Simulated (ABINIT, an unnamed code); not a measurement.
**How the form of the self-energy moves the gap of TiO2 (Anatase)**

Aim: compare treatments of exchange, screening and correlation for the gap of TiO2 (Anatase).

Method: PBE and many-body steps on it, plane waves, in ABINIT 10.8.3.

**What was measured.**

- Gap 3.3 eV: optical gap from Kubelka-Munk plot; UV-vis diffuse reflectance; powder (commercial anatase powder) (“Structure, light absorption properties and photocatalytic activity of carbon-containing titania nanocomposites synthesized via a facile sol–gel method”, 2022, pmc:9404286).

- Gap 3.1 eV: optical gap from UV-vis diffuse reflectance, similar for all samples; UV-vis diffuse reflectance; powder (calcined powders, stoichiometric and Ti-deficient) (“Manipulating spin polarization of titanium dioxide for efficient photocatalysis”, 2020, pmc:6972883).

- Gap 3.18 ± 0.03 eV: direct optical gap from Kubelka-Munk plot; UV-Vis diffuse reflectance; 300 K; powder (“Effect of Ethylene Glycol: Citric Acid Molar Ratio and pH on the Morphology, Vibrational, Optical and Electronic Properties of TiO2 and CuO Powders Synthesized by Pechini Method”, 2022, pmc:9369947).

- Gap 3.17 eV: gap from valence band edge and flat band potential; valence-band XPS and Mott-Schottky plots; film (“Enhancement of Titania Photoanode Performance by Sandwiching Copper between Two Titania Layers”, 2020, pmc:7579609).

- Gap 3.98 eV: direct quasiparticle gap around Gamma; experiment quoted from earlier work; bulk crystal (anatase, value from earlier experiment) (quoted in “Giant exciton Mott density in anatase TiO2”, 2020, arxiv:2007.10051).

This is a selection; 13 further reports are not listed.

Most raw output is cut from this account.

## (1) Set-up

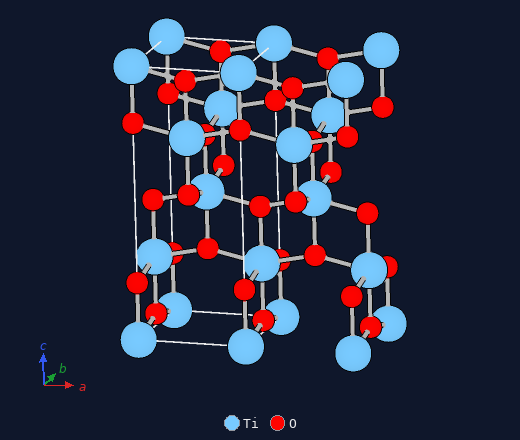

The starting structure, seen slightly off an axis (titanium blue, oxygen red). 2×1×1 cells are drawn. This picture shows the conventional cell, with its axes. Some periodic images of atoms are drawn too.

The cell and positions come from the Crystallography Open Database and are kept as given unless a step says otherwise.

## (2) Empty states on the mesh, 4×4×4 mesh, 249 bands

This step: ABINIT 10.8.3; DFT, PBE, plane waves, norm-conserving pseudopotentials.

The sums over transitions need many empty states on a uniform mesh; this step solves for them.

run.abi reads:

```
acell 3*1.0 Angstrom
rprim 
  -1.892100000000 1.892100000000 4.757300000000
  1.892100000000 -1.892100000000 4.757300000000
  1.892100000000 1.892100000000 -4.757300000000
ntypat 2
znucl 22 8
natom 6
typat 1 1 2 2 2 2
xred 
  0.000000000000 0.000000000000 0.000000000000
  0.750000000000 0.250000000000 0.500000000000
  0.208100000000 0.208100000000 0.000000000000
  0.958100000000 0.458100000000 0.500000000000
  0.541900000000 0.041900000000 0.500000000000
  0.791900000000 0.791900000000 0.000000000000
pp_dirpath "pseudos"
pseudos "Ti.upf, O.upf"
ecut 38
ngkpt 4 4 4
nshiftk 1
shiftk 0 0 0
kptopt 1
chksymbreak 0
iscf -2
irdden 1
istwfk *1
nband 249
nbdbuf 22
tolwfr 1e-09
nstep 60
prtvol 0
indata_prefix "in"
outdata_prefix "out"
tmpdata_prefix "tmp"
```

On the command line:

```bash
> OMP_NUM_THREADS=1 mpirun -n 4 abinit run.abi > log
```

It took 5.2 min on 4 MPI ranks of Arm Neoverse V1, shared host; peak memory 0.63 GiB.

This step gave:

* gap: 2.189 eV
* k of the valence top: 0.5, 0.5, 0
* k of the conduction bottom: 0, 0, 0
* least direct gap: 2.492 eV
* k points computed: 13
* lowest point of the top converged band, above the valence top: 109.4788 eV

On this mesh the gap is 2.189 eV.

The density comes from a self-consistent run that is not shown.

## (3) Screening, 4×4×4 mesh, 106 bands, screening to 141.5 eV

The RPA dielectric matrix is built and inverted for each q.

This step: RPA screening on PBE, plane waves, norm-conserving pseudopotentials.

run.abi: that of step 2 with these lines changed.

```diff
@@ -24,10 +24,11 @@
 chksymbreak 0
-iscf -2
-irdden 1
 istwfk *1
-nband 249
-nbdbuf 22
-tolwfr 1e-09
-nstep 60
-prtvol 0
+occopt 1
+irdwfk 1
+optdriver 3
+nband 106
+ecuteps 5.2
+inclvkb 2
+awtr 1
+symchi 1
 indata_prefix "in"
```

Elapsed: 24 min, on 4 MPI ranks; peak memory 14 GiB.

Numbers from this step:

```yaml
eps_infinity_with_local_fields_on_this_mesh_along_the_program_s_q_direction: 6.665
the_same_without_local_fields: 7.037
plasma_frequency: 31.17 eV
plane_waves_in_the_screening_matrix: 269
```

Local fields lower ε∞ by 5 %.

## (4) G0W0, Godby-Needs plasmon pole

The self-energy is evaluated for the states that the input lists, and the levels follow from it, in one-shot runs by the linearised quasiparticle equation.

This step: G0W0 on PBE, plane waves, norm-conserving pseudopotentials.

run.abi: that of step 3 with these lines changed.

```diff
@@ -27,8 +27,19 @@
 irdwfk 1
-optdriver 3
+optdriver 4
 nband 106
+gwcalctyp 0
+ecutsigx 38
+symsigma 1
+nkptgw 3
+kptgw 
+  0.5000000000 0.5000000000 0.0000000000
+  0.0000000000 0.0000000000 0.0000000000
+  -0.2500000000 -0.2500000000 0.2500000000
+bdgw 
+  23 26
+  23 26
+  23 26
 ecuteps 5.2
-inclvkb 2
-awtr 1
-symchi 1
+irdscr 1
+ppmodel 1
 indata_prefix "in"
```

The job ended after 57 s (4 MPI ranks; peak memory 9.2 GiB; 3.8 min of CPU time).

Numbers from this step:

```
G0W0 gap on the points computed              : 3.714 eV
starting gap on the mesh                     : 2.189 eV
k of the valence top                         : 0.5, 0.5, 0
k of the conduction bottom                   : 0, 0, 0
Z at the valence top                         : 0.763
Z at the conduction bottom                   : 0.786
least direct G0W0 gap on the computed points : 4.057 eV
```

The gap on the mesh goes from 2.19 eV to 3.71 eV, a correction of +1.53 eV.

## (5) G0W0, Hybertsen-Louie plasmon pole

run.abi: that of step 4 with these lines changed.

```diff
@@ -43,3 +43,3 @@
 irdscr 1
-ppmodel 1
+ppmodel 2
 indata_prefix "in"
@@ -47 +47,2 @@
 tmpdata_prefix "tmp"
+gwmem 00
```

Run time: 62 s. Hardware: 4 MPI ranks; peak memory 1.1 GiB.

Numbers from this step:

```
G0W0 gap on the points computed              : 4.371 eV
starting gap on the mesh                     : 2.189 eV
k of the valence top                         : 0.5, 0.5, 0
k of the conduction bottom                   : 0, 0, 0
Z at the valence top                         : 0.836
Z at the conduction bottom                   : 0.855
least direct G0W0 gap on the computed points : 4.723 eV
```

Against G0W0 in ABINIT (4×4×4 mesh, 106 bands, screening to 141.5 eV, Godby-Needs plasmon pole), the gap moves by +0.657 eV.

## (6) G0W0, Engel-Farid plasmon pole

run.abi: that of step 5 with these lines changed.

```diff
@@ -43,3 +43,3 @@
 irdscr 1
-ppmodel 2
+ppmodel 4
 indata_prefix "in"
```

Run time: 54 s. Hardware: 4 MPI ranks; peak memory 1.1 GiB; 3.6 min of CPU time.

Numbers from this step:

```
G0W0 gap on the points computed              : 3.824 eV
starting gap on the mesh                     : 2.189 eV
k of the valence top                         : 0.5, 0.5, 0
k of the conduction bottom                   : 0, 0, 0
least direct G0W0 gap on the computed points : 4.173 eV
```

Against G0W0 in ABINIT (4×4×4 mesh, 106 bands, screening to 141.5 eV, Godby-Needs plasmon pole), the gap moves by +0.110 eV.

## (7) One-shot Hartree-Fock

This step: one-shot Hartree-Fock on PBE, plane waves, norm-conserving pseudopotentials.

run.abi: that of step 6 with these lines changed.

```diff
@@ -28,4 +28,4 @@
 optdriver 4
-nband 106
-gwcalctyp 0
+nband 28
+gwcalctyp 5
 ecutsigx 38
@@ -41,5 +41,4 @@
   23 26
-ecuteps 5.2
-irdscr 1
-ppmodel 4
+ixc_sigma 40
+fftgw 31
 indata_prefix "in"
```

Wall time 12 s (4 MPI ranks); peak memory 0.96 GiB.

Numbers from this step:

```yaml
quasiparticle_gap_on_the_points_computed: 14.44 eV
starting_gap_on_the_mesh: 2.189 eV
k_of_the_valence_top: 0.5, 0.5, 0
k_of_the_conduction_bottom: 0, 0, 0
least_direct_quasiparticle_gap_on_the_computed_points: 14.81 eV
```

Against G0W0 in ABINIT (4×4×4 mesh, 106 bands, screening to 141.5 eV, Godby-Needs plasmon pole), the gap moves by +10.727 eV.

## (8) The runs together

Times are wall times on 4 MPI ranks of Arm Neoverse V1, shared host, good to a factor of about two. A run's time includes the screening step that it read.

| run | mesh | bands | screening cutoff (eV) | DFT gap (eV) | gap on the mesh (eV) | direct (eV) | ε∞ used | time |
| --- | --- | --- | --- | --- | --- | --- | --- | --- |
| G0W0, Godby-Needs plasmon pole | 4×4×4 | 106 | 141.5 | 2.189 | 3.714 | 4.057 | 6.67 | 25 min |
| G0W0, Hybertsen-Louie plasmon pole | 4×4×4 | 106 | 141.5 | 2.189 | 4.371 | 4.723 | 6.67 | 25 min |
| G0W0, Engel-Farid plasmon pole | 4×4×4 | 106 | 141.5 | 2.189 | 3.824 | 4.173 | 6.67 | 25 min |
| one-shot Hartree-Fock | 4×4×4 | - | - | 2.189 | 14.441 | 14.812 | - | 12 s |

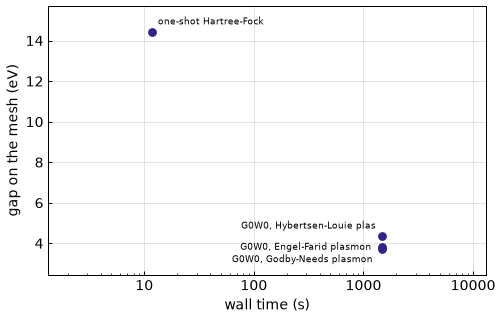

Result against wall time.

## (9) Summary of results

```
G0W0, Godby-Needs plasmon pole     : 3.714 eV
G0W0, Hybertsen-Louie plasmon pole : 4.371 eV
G0W0, Engel-Farid plasmon pole     : 3.824 eV
one-shot Hartree-Fock              : 14.441 eV
known limits                       : not at the basis limit
```

In words: G0W0, Hybertsen-Louie plasmon pole: +0.657 eV against G0W0, Godby-Needs plasmon pole. G0W0, Engel-Farid plasmon pole: +0.110 eV against G0W0, Godby-Needs plasmon pole. One-shot Hartree-Fock: +10.727 eV against G0W0, Godby-Needs plasmon pole. Bare exchange alone opens the gap to 14.44 eV; against G0W0, correlation takes back 10.73 eV. Against experiment, by G0W0, Godby-Needs plasmon pole: the gap of 3.71 eV lies +0.41 eV from the measured 3.3 eV (optical, 2022); the gap of 3.71 eV lies +0.61 eV from the measured 3.1 eV (optical, 2020); the direct gap of 4.06 eV lies +0.88 eV from the measured 3.18 ± 0.03 eV (direct, 300 K, 2022); the gap of 3.71 eV lies +0.54 eV from the measured 3.17 eV (kind not stated, 2020); the direct gap of 4.06 eV lies +0.08 eV from the measured 3.98 eV (electronic, quoted 2020). An exciton line or allowed optical edge lies below the quasiparticle gap by the binding energy; a forbidden edge can push the onset above it. These are gaps on the mesh, at modest bands and cutoff. The calculation has static nuclei and no excitons; a measured gap holds zero-point and thermal motion, which mostly lowers it. Bands and cutoff are finite, so the gap is not at the basis limit. The miss can reach some tenths of an eV and take either sign; the mesh is an error of its own. In the G0W0 runs levels were corrected at 3 k points alone, so a gap called «on the mesh» is the least over those, and an edge elsewhere would be missed.

[Paths, hosts, dates, memory and timing lines, banners, echoed tables and standing remarks are left out of the program output.]

[Logs are printed without paths, hosts, clocks, repeated set-up lines and the standing remarks that a program may print on its own settings, such as how far it seeks lower states.]

[Runs of the session that timed out or met a known fault of the program may be left out.]

[Hosts, paths, dates, database ids (printed as entryN), source tags and the programs' standing remarks are cut or masked in the printed files.]

[G0W0 gaps are taken among the corrected bands and points alone; a level outside them can change the order at an edge.]

[Where the unnamed code stands beside ABINIT at settings called matched, ABINIT's density can come from a denser mesh and the files from another edition; pairs whose starting gaps differed by over 0.03 eV were left out, so agreement reads better than it is.]
